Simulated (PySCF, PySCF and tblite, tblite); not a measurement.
# C3H5NO: conformers and averaged spectra, part 2 of 2

PySCF and tblite. Atoms count from 0. The steps go on from the part before.

## 10. Couplings, conformer 2: B3LYP/pcJ-1

The job: settings as JSON, then the geometry in Å.

```
{"job": {"xc": "B3LYP", "basis": "pcJ-1", "kind": "j"}, "charge": 0, "multiplicity": 1}
C     -1.041256    -1.044182    -0.023957
C     -0.787521     0.250854    -0.221501
C      0.487949     0.949655     0.119292
N      1.609723     0.176465     0.139684
O      0.497560     2.134804     0.385494
H     -2.020726    -1.472820    -0.252110
H     -0.294941    -1.723490     0.400074
H     -1.563854     0.928223    -0.589278
H      1.627209    -0.741632    -0.278348
H      2.488100     0.636944     0.338289
```

The program printed:

```text
coarse grid: 8512 points
cycle   1  E = -247.1064451789  dE =  7.038e-01  |g| = 8.945e-01  |ddm| = 2.612e+00
cycle   2  E = -246.3693459971  dE =  7.371e-01  |g| = 2.068e+00  |ddm| = 2.708e+00
cycle   3  E = -247.2438301244  dE = -8.745e-01  |g| = 2.892e-01  |ddm| = 2.255e+00
cycle   4  E = -247.2600864376  dE = -1.626e-02  |g| = 1.210e-01  |ddm| = 2.722e-01
cycle   5  E = -247.2626809692  dE = -2.595e-03  |g| = 3.927e-02  |ddm| = 8.039e-02
cycle   6  E = -247.2630258696  dE = -3.449e-04  |g| = 1.020e-02  |ddm| = 3.288e-02
cycle   7  E = -247.2630479731  dE = -2.210e-05  |g| = 4.489e-03  |ddm| = 9.517e-03
cycle   8  E = -247.2630525018  dE = -4.529e-06  |g| = 6.987e-04  |ddm| = 3.034e-03
final grid: 82688 points
cycle   9  E = -247.3113897632  dE = -9.824e-05  |g| = 6.800e-03  |ddm| = 1.582e-02
cycle  10  E = -247.3113672240  dE =  2.254e-05  |g| = 1.260e-02  |ddm| = 1.208e-02
cycle  11  E = -247.3113977405  dE = -3.052e-05  |g| = 2.128e-03  |ddm| = 9.651e-03
cycle  12  E = -247.3113985835  dE = -8.430e-07  |g| = 4.404e-04  |ddm| = 1.826e-03
cycle  13  E = -247.3113986161  dE = -3.254e-08  |g| = 1.468e-04  |ddm| = 2.964e-04
cycle  14  E = -247.3113986208  dE = -4.758e-09  |g| = 3.278e-05  |ddm| = 1.164e-04
cycle  15  E = -247.3113986210  dE = -1.920e-10  |g| = 1.443e-05  |ddm| = 2.984e-05
converged SCF energy = -247.3113986210

Indirect spin-spin couplings (Hz)
  i      j    bonds     total        FC       PSO       DSO        SD
  0 C    1 C    1     72.345    82.505   -10.307     0.147         -
  0 C    2 C    2      0.765     0.526     0.244    -0.005         -
  0 C    3 N    3      0.486     0.574     0.016     0.001    -0.105
  0 C    4 O    3     -2.639    -1.480    -1.220     0.061         -
  0 C    5 H    1    172.018   171.256     0.249     0.514         -
  0 C    6 H    1    163.542   162.668     0.294     0.580         -
  0 C    7 H    2      0.028     1.739    -1.176    -0.535         -
  0 C    9 H    4      0.249     0.285     0.442    -0.477         -
  1 C    2 C    1     66.672    68.245    -1.877     0.303         -
  1 C    3 N    2    -12.064   -12.185     0.058     0.004     0.059
  1 C    4 O    2     -5.362    -4.902    -0.491     0.031         -
  1 C    5 H    2     -0.980     0.841    -1.326    -0.495         -
  1 C    6 H    2     -2.052    -0.124    -1.458    -0.470         -
  1 C    7 H    1    171.870   171.070    -0.028     0.828         -
  1 C    8 H    3     -0.450    -0.312    -0.173     0.036         -
  1 C    9 H    3      7.649     7.740     0.541    -0.632         -
  2 C    3 N    1    -16.925   -20.166     3.340    -0.113     0.015
  2 C    4 O    1     28.292    14.438    13.950    -0.096         -
  2 C    5 H    3     13.454    13.460     0.367    -0.373         -
  2 C    6 H    3      7.181     7.214    -0.120     0.088         -
  2 C    7 H    2      2.657     2.951    -0.282    -0.013         -
  2 C    8 H    2      4.665     5.784    -0.626    -0.493         -
  2 C    9 H    2     -0.570     0.608    -0.711    -0.467         -
  3 N    4 O    2      0.421     2.188    -2.692    -0.023     0.949
  3 N    5 H    4      0.375     0.354    -0.133     0.141     0.012
  3 N    7 H    3     -2.162    -2.188    -0.186     0.207     0.005
  3 N    8 H    1    -93.950   -90.874    -2.406    -0.320    -0.350
  3 N    9 H    1    -95.087   -92.221    -2.260    -0.312    -0.294
  4 O    6 H    4      0.270     0.375    -0.311     0.206         -
  4 O    7 H    3     -0.849    -0.887     0.000     0.038         -
  4 O    8 H    3     -0.750    -2.266     1.053     0.463         -
  4 O    9 H    3      1.298    -0.398     1.605     0.092         -
  5 H    6 H    2      0.927     0.723     3.576    -3.372         -
  5 H    7 H    3     12.562    12.978     0.255    -0.670         -
  5 H    8 H    5     -0.281    -0.194     0.834    -0.921         -
  5 H    9 H    5     -0.317    -0.192     1.709    -1.833         -
  6 H    7 H    3     19.865    20.385     2.653    -3.173         -
  6 H    8 H    5     -0.218    -0.410    -2.409     2.601         -
  6 H    9 H    5     -0.170    -0.082     1.336    -1.424         -
  7 H    9 H    4      2.208     2.353     2.132    -2.277         -
  8 H    9 H    2      6.335     5.657     6.452    -5.774         -
```

Wall time 11 s (1 thread of Arm Neoverse V2, shared host); peak memory 0.81 GiB.

This run: HOMO -7.15 eV, LUMO -1.31 eV; dipole 3.92 D.

## 11. Boltzmann average: properties at wB97X-D/pcSseg-1 in chloroform

The job: settings as JSON, then the geometry in Å.

```
{"job": {"study": "conf", "smiles": "C=CC(N)=O", "search": {"seed": 4338, "n_embed": 90, "ff_keep": 18, "window": 3.0, "nmax": 5, "temps": [220, 260, 298.15, 340, 380], "t_ref": 298.15, "order": 0.0005, "geom": true}, "level": {"nmr": {"xc": "wB97X-D", "basis": "pcSseg-1", "solvent": "chloroform"}, "sp": {"xc": "PBE0", "basis": "def2-TZVP", "solvent": "chloroform"}, "j": {"xc": "B3LYP", "basis": "pcJ-1"}}, "kind": "conf"}, "charge": 0, "multiplicity": 1}
C     -1.652234     0.013750     0.726838
C     -0.320490     0.064998     0.702335
C      0.406103    -0.009921    -0.602716
N      1.760679     0.062344    -0.500230
O     -0.164624    -0.125065    -1.669204
H     -2.217475     0.064851     1.659934
H     -2.196863    -0.081826    -0.217331
H      0.259052     0.161498     1.626968
H      2.307674     0.016476    -1.349207
H      2.233784     0.153317     0.385848
```

The program printed:

```text
conformer  sym    E(xTB)   E(DFT)   G(298.15 K)  weight  dipole/D
    1     Cs      0.000    0.000    0.000   0.8574    4.534
    2     C1      0.968    1.400    1.063   0.1426    4.884

mean shielding (ppm) by class
class atoms           220 K      260 K   298.15 K      340 K      380 K
  0 C  0              43.92     44.188     44.453     44.735     44.985
  1 C  1             47.034     46.789     46.546     46.288      46.06
  2 C  2             16.233     16.096      15.96     15.816     15.688
  3 N  3            145.803    146.079    146.352    146.642      146.9
  4 O  4            -17.405    -19.254    -21.086    -23.031    -24.755
  5 H  5             25.126      25.13     25.134     25.137     25.141
  6 H  6             24.505     24.533      24.56     24.589     24.615
  7 H  7             25.226     25.227     25.229     25.231     25.232
  8 H  8,9           26.355      26.35     26.346     26.341     26.336
```

The search (ETKDG and KDG, MMFF94s, GFN2-xTB) embedded 90 structures, kept 2 distinct ones after the force field and 2 after xTB; 2 were carried on (window 3.0 kcal/mol at the search's own energies). Energies: PBE0/def2-TZVP in chloroform with D3(BJ).

The conformers at 298 K:

| no. | group | mirror pair | ΔE xTB | ΔE DFT | ΔG | weight (%) | μ (D) | C0–C1–C2–O4 (°) | O4–C2–N3–H8 (°) | A, B, C (GHz) |
| --- | --- | --- | --- | --- | --- | --- | --- | --- | --- | --- |
| 1 | Cs | no | 0.00 | 0.00 | 0.00 | 85.7 | 4.53 | 0 | 0 | 10.78, 4.25, 3.05 |
| 2 | C1 | yes | 0.97 | 1.40 | 1.06 | 14.3 | 4.88 | -152 | -166 | 10.01, 4.30, 3.07 |

Energies in kcal/mol. ΔG holds xTB vibrations and rotation, symmetry numbers and mirror pairs.

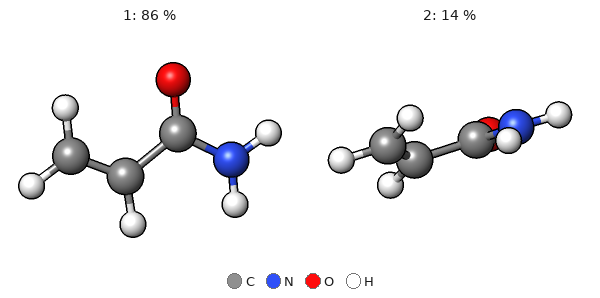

The conformers with their weights.

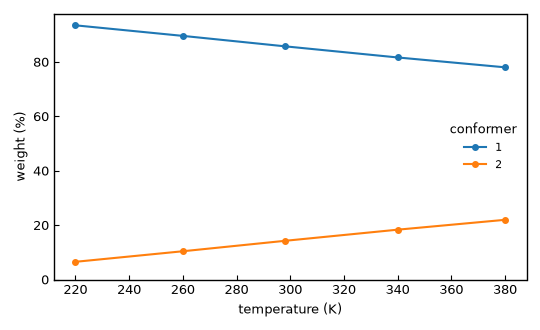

Weights against temperature.

How the weights hang on the way they are made:

| scheme | 1 | 2 | mean μ (D) |
| --- | --- | --- | --- |
| DFT free energy | 86 | 14 | 4.58 |
| DFT energy, symmetry counted | 84 | 16 | 4.59 |
| DFT energy alone | 91 | 9 | 4.56 |
| xTB energy, symmetry counted | 72 | 28 | 4.63 |
| xTB free energy | 74 | 26 | 4.62 |
| lowest conformer only | 100 | 0 | 4.53 |
| equal weights | 50 | 50 | 4.71 |

Shifts against references run at the same level ($^{1}$H TMS 31.36, $^{13}$C TMS 185.3, $^{17}$O H2O 339.6, $^{15}$N NH3 266.2 ppm of shielding), by class of atoms, at 298 K:

| atoms | environment | no. 1 | no. 2 | average | measured |
| --- | --- | --- | --- | --- | --- |
| C2 | amide carbonyl carbon | 168.8 | 172.3 | 169.3 | – |
| C0 | β carbon of a C=C–C=O unit | 141.8 | 134.9 | 140.8 | – |
| C1 | α carbon of a C=C–C=O unit | 137.8 | 144.1 | 138.7 | – |
| H6 | hydrogen on a β carbon of a C=C–C=O unit | 6.90 | 6.19 | 6.80 | 6.17 |
| H5 | hydrogen on a β carbon of a C=C–C=O unit | 6.24 | 6.15 | 6.23 | 5.71 |
| H7 | hydrogen on an α carbon of a C=C–C=O unit | 6.14 | 6.10 | 6.13 | 6.48 |
| H8, H9 | hydrogen on an amide-type nitrogen | 5.00 | 5.12 | 5.02 | – |
| N3 | amide-type nitrogen | 120.9 | 113.8 | 119.8 | – |
| O4 | amide-type carbonyl oxygen | 353.9 | 401.5 | 360.7 | – |

Measured: solution, not stated per compound (mostly CDCl3 or CCl4); Pretsch, Buehlmann, Badertscher, Structure Determination of Organic Compounds, 4th ed. (2009).

Couplings (Hz, B3LYP/pcJ-1; one pair named for each class), from conformers that hold 100 % of the weight:

| pair | bonds | no. 1 | no. 2 | average |
| --- | --- | --- | --- | --- |
| C0–H6 | 1 | 173.3 | 163.5 | 171.9 |
| C0–H5 | 1 | 169.1 | 172.0 | 169.5 |
| C1–H7 | 1 | 161.9 | 171.9 | 163.3 |
| N3–H8 | 1 | -95.7 | -94.5 | -95.6 |
| C0–C1 | 1 | 77.9 | 72.3 | 77.1 |
| C1–C2 | 1 | 66.2 | 66.7 | 66.3 |
| C2–O4 | 1 | 28.2 | 28.3 | 28.2 |
| C2–N3 | 1 | -18.4 | -16.9 | -18.2 |
| C1–N3 | 2 | -13.2 | -12.1 | -13.1 |
| H8–H9 | 2 | 7.4 | 6.3 | 7.2 |
| C2–H7 | 2 | 6.9 | 2.7 | 6.3 |
| C1–H6 | 2 | -3.9 | -2.0 | -3.6 |
| C1–O4 | 2 | -3.0 | -5.4 | -3.3 |
| H5–H6 | 2 | 3.0 | 0.9 | 2.7 |
| C2–H8 | 2 | 2.8 | 2.0 | 2.6 |
| N3–O4 | 2 | 0.8 | 0.4 | 0.7 |
| H6–H7 | 3 | 17.6 | 19.9 | 17.9 |
| C2–H5 | 3 | 12.6 | 13.4 | 12.7 |
| H5–H7 | 3 | 10.8 | 12.6 | 11.1 |
| C2–H6 | 3 | 7.8 | 7.2 | 7.7 |
| C1–H8 | 3 | 4.8 | 3.6 | 4.6 |
| C0–O4 | 3 | -2.1 | -2.6 | -2.2 |
| C0–N3 | 3 | -1.6 | 0.5 | -1.3 |
| O4–H7 | 3 | -1.4 | -0.8 | -1.3 |
| C0–H8 | 4 | 1.3 | 0.1 | 1.1 |

Effective distances for nuclear Overhauser effects, ⟨r⁻⁶⟩^(−1/6) over all pairs of two classes (Å): H5···H6 1.88; H5···H7 2.48; H7···H8 2.65; H6···H7 3.08; H6···H8 3.39.

## 12. Outcome

This closing draws on all 2 parts.

| quantity | value |
| --- | --- |
| conformers | 2; the first in weight is no. 1 (Cs), 86 % at 298 K |
| root-mean-square dipole | 4.59 D |
| averaged $^{13}$C shifts (wB97X-D/pcSseg-1 in chloroform) | 169.3, 140.8, 138.7 ppm |
| averaged $^{1}$H shifts (wB97X-D/pcSseg-1 in chloroform) | 6.80, 6.23, 6.13, 5.02 ppm |

**Reading.** Conformer 1 leads with 86 % at 298 K, and its share goes from 93 % at 220 K to 78 % at 380 K. Among conformers over 5 %, H6 differs by 0.71 ppm, while the average moves by 0.11 ppm from 220 to 380 K. Against 3 measured $^{1}$H shifts the average misses by 0.50 ppm, the leading conformer alone by 0.53 ppm. Vibration is missing from the shifts, so part of that gap is not the functional's. Where an open-chain amide-type bond turns slowly on the NMR time scale, such averages don't hold. Protons on O, N, S or Se exchange and bind to solvent, so their values hold for the lone molecule only.
